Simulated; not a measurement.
**Quasiparticle gap of CdSe (F-43m)**

Wanted: the gap of CdSe (F-43m) with a many-body correction, and the time that it takes.

Main program and level: unnamed code; HSE06, then G0W0 on it, plane waves, PAW.

**The experiments to reproduce.**

- Gap 1.69 ± 0.02 eV: direct gap from (alpha E)^2 extrapolation; spectroscopic ellipsometry; 300 K; film (fully relaxed MBE film, 304 nm) on GaAs(100) (“Band gap bowing of binary alloys: Experimental results compared to theoretical tight-binding supercell calculations for CdZnSe”, 2010, arxiv:1007.2297).

## Step 1: Starting point

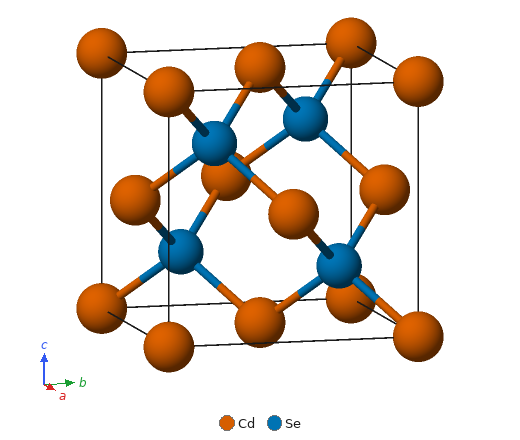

Start, viewed slightly off an axis; cadmium orange, selenium blue. This picture shows the conventional cell, with its axes. Bonds to atoms that aren't drawn are left out. Some periodic images of atoms are drawn too.

Coordinates:

```cif
data_structure
_symmetry_space_group_name_H-M 'P 1'
_symmetry_Int_Tables_number 1
_cell_length_a 4.2780
_cell_length_b 4.2780
_cell_length_c 4.2780
_cell_angle_alpha 60.000
_cell_angle_beta 60.000
_cell_angle_gamma 60.000
_cell_volume 55.36
loop_
_atom_site_label
_atom_site_type_symbol
_atom_site_fract_x
_atom_site_fract_y
_atom_site_fract_z
_atom_site_occupancy
Cd1 Cd 0.00000 0.00000 0.00000 1
Se2 Se 0.75000 0.75000 0.75000 1
```

Geometry: measured lattice cell, ions relaxed with PBE; the structure entry is the Materials Project's. The runs that relaxed it are not among those shown.

The logs state that the PAW files were generated under PBE.

## Step 2: HSE06 levels on the mesh and at listed points

HSE06 mixes in a quarter of exact exchange at short range.

This step: DFT, HSE06, plane waves, PAW; PAW set soft_1.

File input.yaml:

```yaml
crystal:
  lattice:
    - [0.0, 3.025, 3.025]
    - [3.025, 0.0, 3.025]
    - [3.025, 3.025, 0.0]
  atoms:
    - { symbol: Cd, position: [0.0, 0.0, 0.0] }
    - { symbol: Se, position: [0.75, 0.75, 0.75] }
kpoints:
  mp_grid: { grid: [4, 4, 4] }
  band_path:
    path:
      - [0.0, 0.0, 0.0]
      - [-0.5, -0.5, 0.0]
      - [-0.375, -0.375, 0.25]
      - [-0.375, 0.0, 0.375]
      - [0.0, 0.0, 0.5]
      - [-0.5, -0.25, 0.25]
    npoints: 1
hamiltonian:
  xc: hse06
  pseudopotentials: { kind: paw, paw: { folder: soft_1 } }
scf:
  occupations: { method: fixed }
  n_extra_bands: 4
output:
  eigenvalues: true
```

Launch:

```sh
$ dft run input.yaml --threads 3 --pin off --max-ram 92160MiB --backend cuda --events-out ev --progress --plain --runs-dir out --devices 1 --max-vram 13GiB
```

Numbers of over 12 decimals in the logs are rounded to 6 here.

The program printed:

```text
scf.n_extra_bands = 4 over 18 filled bands (N_el = 36.0): the run solves 22 bands
GPUs: using 1 of 1 available (devices: 1).
Engine: dft, x86_64-unknown-linux-gnu
Pseudopotentials: kind: paw
Pseudopotential: Cd, paw, valence charge 20, recommended cutoff 420 eV (normal), soft_1/Cd.paw
Pseudopotential: Se, paw, valence charge 16, recommended cutoff 420 eV (normal), soft_1/Se.paw
Functional definition: HSE06
  parameter a = 0.25
  parameter omega = 0.11/bohr
  exchange = pbe_x - a*pbe_x_sr(omega) + a*exact_x_sr(omega)
  correlation = pbe_c
davidson cushion auto → on  (no smearing: the cushion is to keep the highest requested band from converging to the state above it; pin scf.eigensolver.cushion to override)
device memory: the entry about to start is reckoned to put 1.0 GiB on a device that reports 58.6 GiB free (of which the cap on the GPU budget leaves the run 13.0 GiB)
GPU FFT provider: cuFFT
GPU libraries: cuBLAS 13.8.2, cuFFT 12.4.0, cuSOLVER 12.3.4
Crystal: 2 atoms, lattice volume = 55.361 Å³
Basis set: ecut = 420 eV, 1067 PW (Γ)
Bands: 22, of which v1, the nominal top of the filled ones, is band 18 counted from 1 (17 counted from 0)
Symmetry: 24 space group operations
Space group: F-43m (ITA 216), of the structure as read, at distance tolerance 3.8e-5 Å
k-points: 8 of 64 (time reversal used)
Non-local potential: Cd, projectors of the file, l = 0: 3, l = 1: 2, l = 2: 2, l = 3: 1
Non-local potential: Se, projectors of the file, l = 0: 2, l = 1: 2, l = 2: 3, l = 3: 1
PAW form: soft (Blöchl's): semilocal exchange-correlation on the pseudo side does not see the compensation charge
PAW frozen core: Cd, regenerated for the run's functional, and the local potential with it (the file was generated under x = pbe(κ = 0.804, μ = 0.219515), c = pbe(β = 0.066725))
PAW frozen core: Se, regenerated for the run's functional, and the local potential with it (the file was generated under x = pbe(κ = 0.804, μ = 0.219515), c = pbe(β = 0.066725))
PAW one-centre angular grid: Cd, 590 points (default); XC on 64 Gauss nodes
PAW one-centre angular grid: Se, 590 points (default); XC on 64 Gauss nodes
Initial density: superposition of atomic densities (chi_scale 0.1, normalization cell, long waves kept (reshape's long-wave potential 0.00 eV rms))
Initial wavefunctions: pseudopotential atomic-orbital guess
GPU buffer pool allocated for 27000 grid points (all kernels)
GPU transforms: local potential and band sums: pruned to the plane-wave sphere, on 30×30×30
Functional: x = pbe(κ = 0.804, μ = 0.219515), c = pbe(β = 0.066725), warm-up for x = pbe(κ = 0.804, μ = 0.219515) + 0.25 (exact − pbe) at short range (hse, ω = 0.207870 Å⁻¹), c = pbe(β = 0.066725); HSE06 as pw.x's `hse` composes it (authors' and Libxc's form: `xc: wpbeh`)
SCF iter   1: F=—  HF=-13725.262968 eV  |F-HF|=—  |Δ(HF+E_count)|=         —  Δρ=5.15e-2  dr2=1.38e0  ethr=1.00e-1  ⟨swp⟩=6.4  Hψ=533  notcnv=0
preconditioner: auto → none  [insulator: Δε(μ)=0.323 eV  Ē_g=12.926 eV  n_scr=14 (ndim 8)  ℏωp=21.2 eV  f_vac=0.159]
SCF iter   2: F=—  HF=-13724.851557 eV  |F-HF|=—  |Δ(HF+E_count)|=   4.11e-1  Δρ=2.13e-2  dr2=1.96e-1  ethr=3.83e-3  ⟨swp⟩=3.9  Hψ=503  notcnv=0
SCF iter   3: F=—  HF=-13724.787920 eV  |F-HF|=—  |Δ(HF+E_count)|=   6.36e-2  Δρ=9.37e-3  dr2=2.71e-2  ethr=5.45e-4  ⟨swp⟩=3.0  Hψ=478  notcnv=0
iter 4 solved again at ethr=5.89e-7 eV; its pass at ethr=7.52e-5 eV (dr2=2.12e-4 eV) is discarded
SCF iter   4: F=—  HF=-13724.783277 eV  |F-HF|=—  |Δ(HF+E_count)|=   4.64e-3  Δρ=9.11e-4  dr2=2.10e-4  ethr=5.89e-7  ⟨swp⟩=3.2  Hψ=936  notcnv=0
SCF iter   5: F=-13724.783481 eV  HF=-13724.783471 eV  |F-HF|=9.94e-6  |Δ(HF+E_count)|=   1.93e-4  Δρ=1.41e-4  dr2=4.52e-6  ethr=5.82e-7  ⟨swp⟩=3.0  Hψ=484  notcnv=0
SCF 1 stopped early in 5 iterations: F = -13724.783481 eV  dr2 = 4.52e-6
  greatest PAW one-centre occupation: 1.000 electrons in one spin orbital (limit 2), on the Cd atom at site 0 (counted from 0), in its partial waves of l = 0
device memory: the entry about to start is reckoned to put 1.7 GiB on a device that reports 59.3 GiB free (of which the cap on the GPU budget leaves the run 13.0 GiB)
GPU FFT provider: cuFFT
GPU libraries: cuBLAS 13.8.2, cuFFT 12.4.0, cuSOLVER 12.3.4
Initial density: handed on by an earlier stage of this run
Initial wavefunctions: those handed on with the density
GPU buffer pool allocated for 27000 grid points (all kernels)
GPU transforms: local potential and band sums: pruned to the plane-wave sphere, on 30×30×30
Functional: x = pbe(κ = 0.804, μ = 0.219515) + 0.25 (exact − pbe) at short range (hse, ω = 0.207870 Å⁻¹), c = pbe(β = 0.066725); HSE06 as pw.x's `hse` composes it (authors' and Libxc's form: `xc: wpbeh`)
Exchange kernel: α = 0.2500, screened, ω = 0.2079 Å⁻¹, Wigner–Seitz truncation, v(0) = 1034.8219 eV·Å³, q-mesh 4×4×4, nearest image of the exchange supercell L = 17.11 Å, pair-density grid 18×18×18, without the augmentation charges, whose exchange is taken in its separable form by FFT convolution over the k-point mesh (sized by the pseudopotential files, 24×24×24 at the most), smooth part of the exact exchange by density-matrix convolution in up to 1.47 GiB of GPU memory as planned if the GPU has room (build and FFT work areas not counted)
Frozen-core exchange: fock
SCF iter   1: F=—  HF=-13730.160251 eV  |F-HF|=—  |Δ(HF+E_count)|=         —  Δρ=6.40e-3  dr2=1.76e-2  ethr=1.25e-7  ⟨swp⟩=7.0  Hψ=946  notcnv=0
preconditioner: auto → none  [insulator: Δε(μ)=1.552 eV  Ē_g=14.139 eV  n_scr=14 (ndim 8)  ℏωp=21.2 eV  f_vac=0.198]
SCF iter   2: F=—  HF=-13730.151500 eV  |F-HF|=—  |Δ(HF+E_count)|=   8.75e-3  Δρ=1.99e-3  dr2=1.54e-3  ethr=1.25e-7  ⟨swp⟩=4.1  Hψ=740  notcnv=0
SCF iter   3: F=—  HF=-13730.159788 eV  |F-HF|=—  |Δ(HF+E_count)|=   8.29e-3  Δρ=1.42e-3  dr2=6.35e-4  ethr=1.25e-7  ⟨swp⟩=4.0  Hψ=711  notcnv=0
SCF iter   4: F=—  HF=-13730.159705 eV  |F-HF|=—  |Δ(HF+E_count)|=   8.26e-5  Δρ=4.26e-4  dr2=6.49e-5  ethr=1.25e-7  ⟨swp⟩=3.9  Hψ=580  notcnv=0
SCF iter   5: F=—  HF=-13730.159715 eV  |F-HF|=—  |Δ(HF+E_count)|=   9.48e-6  Δρ=2.12e-5  dr2=2.16e-5  ethr=1.13e-7  ⟨swp⟩=3.0  Hψ=419  notcnv=0
SCF iter   6: F=—  HF=-13730.159864 eV  |F-HF|=—  |Δ(HF+E_count)|=   1.49e-4  Δρ=1.28e-4  dr2=1.07e-5  ethr=4.87e-10  ⟨swp⟩=4.9  Hψ=725  notcnv=0
SCF iter   7: F=-13730.159860 eV  HF=-13730.159860 eV  |F-HF|=1.42e-8  |Δ(HF+E_count)|=   3.75e-6  Δρ=1.18e-5  dr2=6.29e-7  ethr=4.87e-10  ⟨swp⟩=4.0  Hψ=659  notcnv=0
SCF 2 stopped early in 7 iterations: F = -13730.159860 eV  dr2 = 6.29e-7
hybrid outer 1: dexx = +9.411e-3 eV, tail = 5.84e-5 eV
GPU FFT provider: cuFFT
GPU libraries: cuBLAS 13.8.2, cuFFT 12.4.0, cuSOLVER 12.3.4
GPU buffer pool allocated for 27000 grid points (all kernels)
GPU transforms: local potential and band sums: pruned to the plane-wave sphere, on 30×30×30
Exchange kernel: α = 0.2500, screened, ω = 0.2079 Å⁻¹, Wigner–Seitz truncation, v(0) = 1034.8219 eV·Å³, q-mesh 4×4×4, nearest image of the exchange supercell L = 17.11 Å, pair-density grid 18×18×18, without the augmentation charges, whose exchange is taken in its separable form by FFT convolution over the k-point mesh (sized by the pseudopotential files, 24×24×24 at the most), smooth part of the exact exchange by density-matrix convolution in up to 1.47 GiB of GPU memory as planned if the GPU has room (build and FFT work areas not counted)
Frozen-core exchange: fock
SCF iter   1: F=—  HF=-13730.160084 eV  |F-HF|=—  |Δ(HF+E_count)|=         —  Δρ=5.04e-5  dr2=4.72e-7  ethr=8.12e-7  ⟨swp⟩=2.9  Hψ=408  notcnv=0
preconditioner: auto → none  [insulator: Δε(μ)=1.601 eV  Ē_g=14.081 eV  n_scr=14 (ndim 8)  ℏωp=21.2 eV  f_vac=0.202]
iter 2 solved again at ethr=6.65e-11 eV; its pass at ethr=1.19e-9 eV (dr2=2.39e-8 eV) is discarded
SCF iter   2: F=-13730.160085 eV  HF=-13730.160085 eV  |F-HF|=1.37e-8  |Δ(HF+E_count)|=   2.56e-7  Δρ=1.30e-5  dr2=5.94e-8  ethr=6.65e-11  ⟨swp⟩=2.0  Hψ=1065  notcnv=0
SCF 3 converged in 2 iterations: F = -13730.160085 eV  dr2 = 5.94e-8
  greatest PAW one-centre occupation: 1.000 electrons in one spin orbital (limit 2), on the Cd atom at site 0 (counted from 0), in its partial waves of l = 1
hybrid outer 2: dexx = +3.695e-7 eV, tail = 3.00e-7 eV, Δε = 3.30e-3 eV (about 3.67e-4 eV left of the loop's levels)
the search or the solves at the SCF's close seem to have found levels that the self-consistency loop had missed (the run counts 1). By its estimate they hold under 1e-12 electrons; where the run keeps them, the occupations were computed again with them
device memory: the entry about to start is reckoned to put 0.4 GiB on a device that reports 55.3 GiB free (of which the cap on the GPU budget leaves the run 13.0 GiB)
NSCF: frozen V_eff on 6 k-points
hybrid SCF converged: 2 outer / 9 inner (+5 warm-up), last move |dexx| = 3.69e-7 eV, tail = 3.00e-7 eV
Stability not checked: this state was not tested for a lower state beside it, because the functional holds exact exchange (a hybrid, or Hartree-Fock), whose exchange loop this test does not read (fock_operator; see scf.lower_state_search)
Free energy (F): -13730.160085 eV
Frozen-core exchange: fock
Harris-Foulkes:  -13730.160085 eV  (|F-HF|=1.37e-8)
Internal energy: -13730.160085 eV  (E = F + TS)
E sigma→0 (E₀):  -13730.160085 eV
Fermi energy:    6.957569 eV
--- Per-component energies (eV) ---
  E_band       = -994.128106
  E_kinetic    = 552.325654
  E_local      = -6589.938394  (includes V_loc(G=0)·N_el)
  E_nonlocal   = -235.953328
  E_hartree    = 3211.051125
  E_xc         = -194.387296
  E_vxc        = -228.594534  (∫ρ·V_xc dr)
  E_exx        = -156.712067  (= α·E_x^exact, valence–valence)
  E_paw        = -6124.803768  (= ΣΔE_a)
  E_vpaw       = -600.638669  (= ΣTr[D̂ρ^β])
  E_aug_tail   = -0.000041  (compensation charges beyond the density's cutoff)
  E_ewald      = -4190.068988
  E_core_change = -1.672982  (= ΣΔE_core)
  E_smearing   = -0.000000  (= −TS)
  E_closure    = -0.000000  (closes the sum)
  Σ components = -13730.160085   (vs F -13730.160085, Δ=1.82e-12)
--- Band table (eV; the first three rows and the last of 8) ---
  k-point 0: bands = [... 14 lower, -1.8829, 6.9576, 6.9576, 6.9576, 8.5583, 13.9353, 13.9353, 13.9353]
  k-point 1: bands = [... 14 lower, -1.8814, 4.1365, 6.5168, 6.5168, 10.2656, 13.9760, 14.4901, 14.4901]
  k-point 2: bands = [... 14 lower, -1.5283, 2.1833, 6.1336, 6.1336, 10.3625, 14.4314, 14.4314, 15.4850]
  k-point 7: bands = [... 14 lower, -1.3042, 2.6721, 4.4860, 4.5510, 13.0478, 13.2647, 14.5675, 15.5049]
```

It took 18 s on 1 × NVIDIA H100 80GB HBM3 (shared by 6 runs) with 3 threads of AMD EPYC 7R13 (Zen 3), shared host; peak memory 1.1 GiB.

In the SCF lines HF is the Harris–Foulkes energy and dr2 the Hartree energy of the density residual, in eV; the loop may stop once dr2 is under the threshold and the program's other checks hold. Hψ counts applications of the Hamiltonian.

This step gave:

- gap: 1.601 eV
- valence top at: Γ
- conduction bottom at: Γ
- least direct gap: 1.601 eV
- exact-exchange fraction: 0.25

Over mesh and listed points the gap is 1.601 eV, direct, at k = Γ.

(Part 1 of 2 ends here.)

[Paths, hosts, dates, memory and timing lines, banners, echoed tables and standing remarks are left out of the program output.]

[Logs are printed without paths, hosts, clocks, repeated set-up lines and the standing remarks that a program may print on its own settings, such as how far it seeks lower states.]

[Runs of the session that timed out or met a known fault of the program may be left out.]

[Cells called generated may have been cut or substituted from an entry of the Crystallography Open Database or the Materials Project.]

[Hosts, paths, dates, database ids (printed as entryN), source tags and the programs' standing remarks are cut or masked in the printed files.]

[Where an RPA ε∞ is given, it is that of the G0W0 mesh and is not shown converged in it. Names of k-points follow the symmetry that the program found, which can be lower than the space group named. Band edges on a path are those of the sampled points; other points can move an edge, and change direct to indirect where valleys lie close.]

[Hybrid gaps are those of their k-mesh and are not shown converged in it.]
